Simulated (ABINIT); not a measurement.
# KZnF₃: electron bands

KZnF₃, cubic, space group Pm3̄m (No. 221), a = 4.050 Å. These bands were taken from an LDA calculation by ABINIT (a plane-wave cutoff of 980 eV). Dots are the computed points. Zero is the top of the valence band.

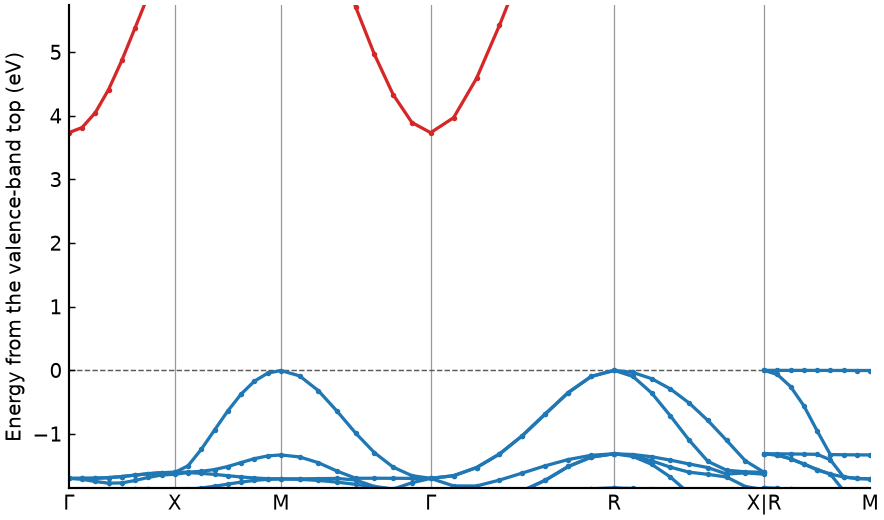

Along this path the valence-band top lies at R and the conduction-band bottom at Γ. The gap between them is 3.74 eV and indirect; the smallest vertical gap is 5.43 eV, at Γ. Another maximum, at M, lies only 2 meV lower. LDA as a rule gives too small a gap, so the measured one is probably larger.

| point | highest filled (eV) | lowest empty (eV) | difference (eV) |
| --- | --- | --- | --- |
| Γ | −1.70 | 3.74 | 5.43 |
| X | −1.60 | 6.52 | 8.12 |
| M | 0.00 | 7.99 | 7.99 |
| R | 0.00 | 8.37 | 8.37 |

Some of these levels lie outside the frame of the plot.

Wall times in the study that this comes from, which may hold more runs than are used here (ABINIT, LDA, KZnF3, 5 atoms, cutoff 36 Ha), all on 1 thread of Arm Neoverse V2, shared host:

| run | k-mesh | wall time |
| --- | --- | --- |
| SCF | 6×6×6 | 1.9 min |
| bands | – | 2.6 min |

Each time is that of one step. Some steps read the files of earlier runs, which need not all be listed here.
